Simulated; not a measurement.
**Single-point calculation of AlAs**

- system: AlAs (2 atoms in the cell)
- method: DFT PBE, scalar-relativistic, plane waves, PAW, no spin polarisation

The structure was made by swapping elements on the sites of another compound; it need not be a known phase. It belongs to a series of runs on one base structure; here: B replaced by Al, lengths x 1.109, a random strain and shift of atoms within the space group. Figures and captions count atoms from 1; the log counts them from 0 in places.

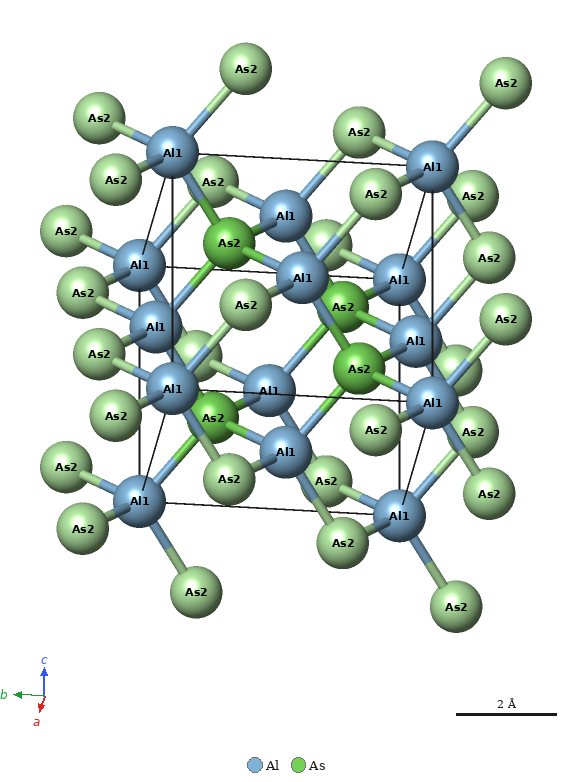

*The input geometry (ball-and-stick view of the cell 4 times as large as that of the calculation, set on its symmetry axes, seen at an oblique angle; neighbours outside the cell are drawn fainter; atoms are numbered from 1 in the order of the input).*

Near neighbours in the crystal (not all of them lie inside the picture): Al has 4 As at 2.29 Å; As has 4 Al at 2.29 Å.

**The input**
```yaml
crystal:
  lattice:
    - [0.0, 2.6465522693, 2.6465522693]
    - [2.6465522693, 0.0, 2.6465522693]
    - [2.6465522693, 2.6465522693, 0.0]
  atoms:
    - { symbol: Al, position: [0.0, 0.0, 0.0] }
    - { symbol: As, position: [0.75, 0.75, 0.75] }
basis:
  ecutwfc: 420
kpoints:
  mp_grid: { grid: [6, 6, 6] }
hamiltonian:
  xc: pbe
scf:
  occupations: { method: gaussian, width: 0.1 }
output:
  forces: true
  stress: true
  eigenvalues: true
```

Run on 1 thread of an x86-64 CPU, shared host.

Launched with:
```bash
dft run input.yaml --threads 1 --pin off --max-ram 1331MiB --backend cpu --events-out ev --progress --plain --runs-dir out
```

**The program's output**
```
Engine: dft, x86_64-unknown-linux-gnu
Pseudopotentials: kind: paw
Pseudopotential: Al, paw, valence charge 3, recommended cutoff 420 eV (normal), Al.paw
Pseudopotential: As, paw, valence charge 15, recommended cutoff 420 eV (normal), As.paw
Functional definition: PBE
  parameter kappa = 0.804
  parameter beta = 0.06672455060314922
  exchange = pbe_x(kappa = kappa, mu = beta*pi^2/3)
  correlation = pbe_c(beta = beta)
Crystal: 2 atoms, lattice volume = 37.074 Å³
Basis set: ecut = 420 eV, 725 PW (Γ), exchange–correlation on 54×54×54 points (8 copies of the dense FFT grid, shifted against one another)
Bands: 13, of which v1, the nominal top of the filled ones, is band 9 counted from 1 (8 counted from 0)
Symmetry: 24 space group operations
Space group: F-43m (ITA 216), of the structure as read, at distance tolerance 3.3e-5 Å
k-points: 16 of 216 (time reversal used)
Non-local potential: Al, projectors of the file, l = 0: 2, l = 1: 2, l = 2: 1
Non-local potential: As, projectors of the file, l = 0: 2, l = 1: 2, l = 2: 3, l = 3: 1
PAW form: soft (Blöchl's): semilocal exchange-correlation on the pseudo side does not see the compensation charge
PAW one-centre angular grid: Al, 110 points (default); XC on 64 Gauss nodes
PAW one-centre angular grid: As, 590 points (default); XC on 64 Gauss nodes
Initial density: superposition of atomic densities (neutral atoms: chi_scale 0, normalization atom), corrected by the library's trained network
Initial wavefunctions: pseudopotential atomic-orbital guess
Functional: x = pbe(κ = 0.804, μ = 0.2195149727645171), c = pbe(β = 0.06672455060314922)
SCF iter   1: F=—  HF=-5393.939557 eV  |F-HF|=—  |Δ(HF+E_count)|=         —  Δρ=5.97e-4  dr2=1.07e-4  ethr=1.77e-3  ⟨swp⟩=5.1  Hψ=1219  notcnv=0
preconditioner: auto → none  [insulator: Δε(μ)=1.017 eV  Ē_g=11.024 eV  σ=0.100 eV  W_gap=1.00  n_scr=14 (ndim 8)  ℏωp=17.2 eV  f_vac=0.000  D(μ)=0.00/eV (n_scr^D=0)  ε∞_Penn≈3.4]
SCF iter   2: F=—  HF=-5393.939486 eV  |F-HF|=—  |Δ(HF+E_count)|=   7.13e-5  Δρ=4.19e-4  dr2=3.93e-5  ethr=5.96e-7  ⟨swp⟩=2.1  Hψ=466  notcnv=0
SCF iter   3: F=—  HF=-5393.939540 eV  |F-HF|=—  |Δ(HF+E_count)|=   5.41e-5  Δρ=1.36e-4  dr2=4.79e-6  ethr=2.18e-7  ⟨swp⟩=2.0  Hψ=352  notcnv=0
SCF iter   4: F=—  HF=-5393.939543 eV  |F-HF|=—  |Δ(HF+E_count)|=   2.86e-6  Δρ=3.05e-5  dr2=1.95e-7  ethr=2.66e-8  ⟨swp⟩=2.0  Hψ=352  notcnv=0
iter 5 did not close the SCF: its close was put off for the readings that it lacked (scf_convergence_deferred on its scf_iter line)
SCF iter   5: F=-5393.939543 eV  HF=-5393.939543 eV  |F-HF|=7.92e-8  |Δ(HF+E_count)|=   2.48e-7  Δρ=1.33e-5  dr2=4.16e-8  ethr=1.08e-9  ⟨swp⟩=2.0  Hψ=352  notcnv=0
SCF iter   6: F=-5393.939543 eV  HF=-5393.939543 eV  |F-HF|=1.67e-9  |Δ(HF+E_count)|=   3.10e-8  Δρ=3.83e-6  dr2=2.60e-9  ethr=2.31e-10  ⟨swp⟩=2.1  Hψ=712  notcnv=0
SCF 1 converged in 6 iterations: F = -5393.939543 eV  dr2 = 2.60e-9
  greatest PAW one-centre occupation: 0.999 electrons in one spin orbital (limit 2), on the As atom at site 1 (counted from 0), in its partial waves of l = 2
```

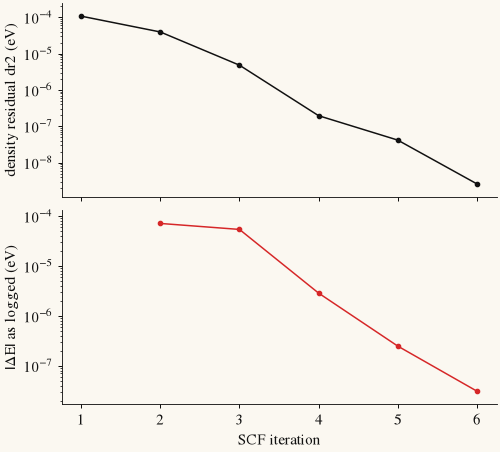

*Convergence of the self-consistent field: density residual dr2 and size of the energy change against the SCF iteration.*

The residual falls at every step.

```
SCF converged after 6 iterations
Free energy (F): -5393.939543 eV
Harris-Foulkes:  -5393.939543 eV  (|F-HF|=1.67e-9)
Internal energy: -5393.939543 eV  (E = F + TS)
E sigma→0 (E₀):  -5393.939543 eV
Fermi energy:    9.320123 eV
--- Per-component energies (eV) ---
  E_band       = -227.274145
  E_kinetic    = 133.604058
  E_local      = -1953.781484  (includes V_loc(G=0)·N_el)
  E_nonlocal   = -659.260129
  E_hartree    = 1068.174365
  E_xc         = -122.132596
  E_vxc        = -112.388307  (∫ρ·V_xc dr)
  E_paw        = -2303.040580  (= ΣΔE_a)
  E_vpaw       = 228.205013  (= ΣTr[D̂ρ^β])
  E_aug_tail   = 0.000006  (compensation charges beyond the density's cutoff)
  E_ewald      = -1557.503182
  E_smearing   = -0.000000  (= −TS)
  E_closure    = 0.000000  (closes the sum)
  Σ components = -5393.939543   (vs F -5393.939543, Δ=0.00e0)
--- Forces (eV/Å), atoms counted from 1 ---
  atom   1  Al    -0.00000000     0.00000000     0.00000000
  atom   2  As     0.00000000     0.00000000    -0.00000000
  max |Σ_I F_I| component: 2.34e-16 eV/Å
--- Stress (GPa, compression-positive) ---
       26.296722      -0.000000      -0.000000
       -0.000000      26.296722       0.000000
       -0.000000       0.000000      26.296722
  P = ⅓ Tr σ = 26.2967 GPa (262.967 kbar)
--- Band table (eV; the first three rows and the last of 16) ---
  k-point 0: bands = ["-25.6140", "-25.6140", "-25.6140", "-25.5939", "-25.5939", "-4.3244", "8.8083", "8.8083", "8.8083", "12.5401", "13.4699", "13.4699", "13.4699"]
  k-point 1: bands = ["-25.6139", "-25.6135", "-25.6135", "-25.5938", "-25.5938", "-3.9814", "6.5399", "8.4941", "8.4941", "12.6376", "13.9771", "13.9771", "15.1460"]
  k-point 2: bands = ["-25.6136", "-25.6124", "-25.6124", "-25.5936", "-25.5936", "-3.0793", "3.6451", "8.0283", "8.0283", "11.9980", "13.9147", "13.9147", "17.1082"]
  k-point 15: bands = ["-25.6145", "-25.6111", "-25.6095", "-25.5948", "-25.5923", "-1.5880", "2.9662", "5.1377", "5.4346", "11.9358", "13.2621", "16.7924", "17.6408"]
```

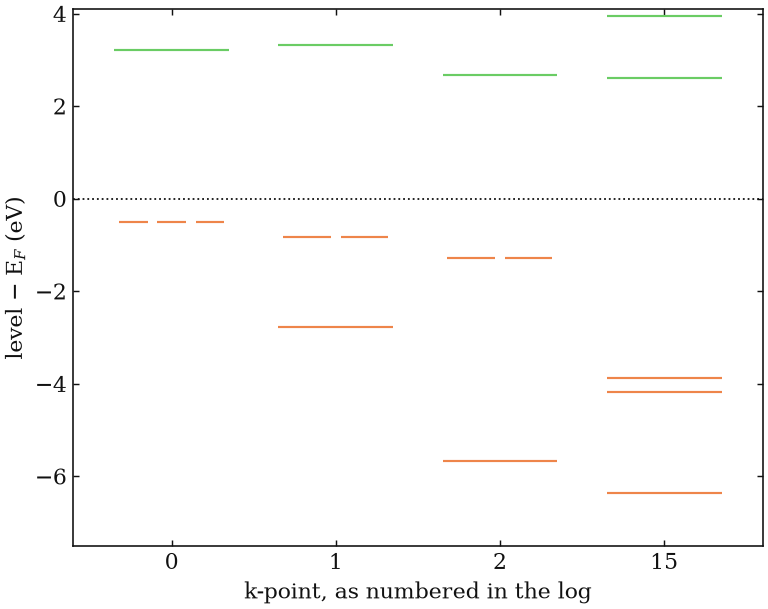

*Kohn–Sham levels near the Fermi level (dotted) at the few k-points that the log prints; levels within 0.02 eV of each other stand side by side.*

Among these points the highest filled and lowest empty levels are 3.13 eV apart; the gap on the full mesh, 1.02 eV, has an edge at a point that isn't printed.

**Results in brief**

```json
{"quantity": "outcome", "value": "converged"}
{"quantity": "space group (tolerance 0.01 Å)", "value": "F-43m (216)"}
{"quantity": "electrons treated", "value": "18"}
{"quantity": "free energy", "value": "−5393.9395 eV"}
{"quantity": "Fermi energy", "value": "9.320 eV"}
{"quantity": "gap on the k-point mesh", "value": "1.02 eV"}
{"quantity": "pressure", "value": "26.30 GPa"}
{"quantity": "largest force (length of the vector)", "value": "under 0.001 eV/Å"}
{"quantity": "wall time", "value": "1.2 s"}
{"quantity": "peak memory", "value": "0.34 GiB"}
```

The cell is under a pressure of 26 GPa at this level, so it is not at its equilibrium volume.
